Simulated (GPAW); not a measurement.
AgBr (Fm-3m), treated twice.

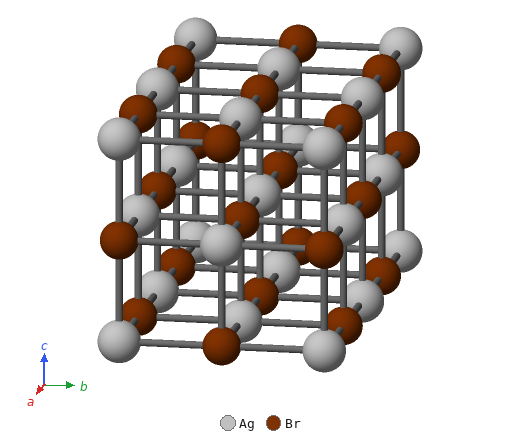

The structure (silver light grey, bromine brown). 2×1×1 conventional cells are drawn. Some periodic images of atoms are drawn too.

The database entry behind the starting cell differs from later determinations by our own check (about 0.6 % short of the room-temperature cell), so it need not match the best structure at ambient conditions.

It takes space group Fm-3m (No. 225, cubic). Conventional cell: a = 5.740 Å, b = 5.740 Å, c = 5.740 Å, α = 90.00°, β = 90.00°, γ = 90.00°. Nearest to Ag lie 6 Br at 2.87 Å. Nearest to Br lie 6 Ag at 2.87 Å. Farther neighbours and most contacts between anions are not listed.

```xyz
2
Lattice="0.0000 2.8702 2.8702 2.8702 0.0000 2.8702 2.8702 2.8702 0.0000" Properties=species:S:1:pos:R:3 pbc="T T T"
Ag    0.0000    0.0000    0.0000
Br    2.8702    2.8702    2.8702
```

The cell and positions come from the Crystallography Open Database and are kept as given unless a step says otherwise.

The first (GPAW, G0W0 on PBE, PAW, 6×6×6 mesh, 248 bands, screening to 175 eV, Godby-Needs plasmon pole) moved the gap on the mesh from 0.65 eV to 1.55 eV.

Q: What gap does the second give (GPAW, G0W0 with rALDA vertex on PBE, PAW, 6×6×6 mesh, 115 bands, screening to 105 eV, Godby-Needs plasmon pole)?

1.73 eV, that is +0.19 eV from the first. 

These stock PAW sets were not made for GW; the filled d or f shell of Br lies in the frozen core, which bears on start and correction.

In the G0W0 with rALDA vertex run levels were corrected at 2 k points alone, so a gap called «on the mesh» is the least over those, and an edge elsewhere would be missed.

Measured cost of this study's runs, whether or not they are used above (GPAW, PBE, AgBr, 2 atoms, k-mesh 6×6×6, cutoff 450 eV), all on 4 MPI ranks of Arm Neoverse V1, shared host:

| run | bands | screening cutoff | frequencies | wall time |
| --- | --- | --- | --- | --- |
| states at fixed density | 258 | – | – | 9.9 s |
| GW | 248 | 175 eV | plasmon pole | 18 min |
| GW | 115 | 105 eV | plasmon pole | 2.7 min |

Each time is that of one step. Some steps read the files of earlier runs, which need not all be listed here.

[Paths, hosts, dates, memory and timing lines, banners, echoed tables and standing remarks are left out of the program output.]

[Logs are printed without paths, hosts, clocks, repeated set-up lines and the standing remarks that a program may print on its own settings, such as how far it seeks lower states.]

[Runs of the session that timed out or met a known fault of the program may be left out.]

[Hosts, paths, dates, database ids (printed as entryN), source tags and the programs' standing remarks are cut or masked in the printed files.]
